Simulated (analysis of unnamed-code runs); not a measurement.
# A hopping polaron: electron on Nb in NbInO₄

In NbInO₄ (P2/c) one electron was added, which traps itself on a Nb atom with the lattice distorted round it. The picture follows the energy (PBEsol+U, 96 atoms) while all atoms move in a straight line from the structure with the electron on one atom to that with it on another, 4.5 Å away, keeping the lowest state found at each point.

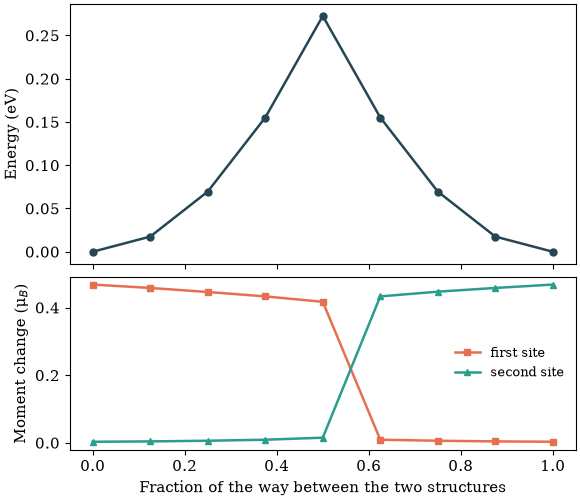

The energy rises to about 0.27 eV, where the state with the electron on the first atom crosses that with it on the second, 0.50 of the way along, and both ends are alike. At the start the electron sits on the first Nb atom, whose moment differs from that in the host by 0.47 μB; at the end it sits on the second. The straight line between the structures isn't the lowest path, and only a few of its points were run, so this is a rough figure for the barrier. Both the trapping and the barrier depend on the U that was chosen.

Unless a measurement is named, the values are calculated.

Wall times in the study that this comes from, which may hold more runs than are used here (NbInO4, 96 atoms, k-mesh 1×1×1, cutoff 420 eV), all on 1 × NVIDIA GB200 (shared by up to 2 runs) with 32 threads of Arm Neoverse V2, shared host:

| run | level | charge | runs | wall time |
| --- | --- | --- | --- | --- |
| relaxation of atoms | PBEsol+U | 0 | 1 | 3.9 s |
| relaxation of atoms | PBEsol+U, spin-polarised | -1 | 2 | 7.8 to 8 s each |
| SCF, from a saved state | PBEsol+U, spin-polarised | -1 | 10 | 2.8 to 3.9 s each |
| SCF | PBEsol+U, spin-polarised | -1 | 1 | 3.7 s |

Each time is that of one step. Some steps read the files of earlier runs, which need not all be listed here.
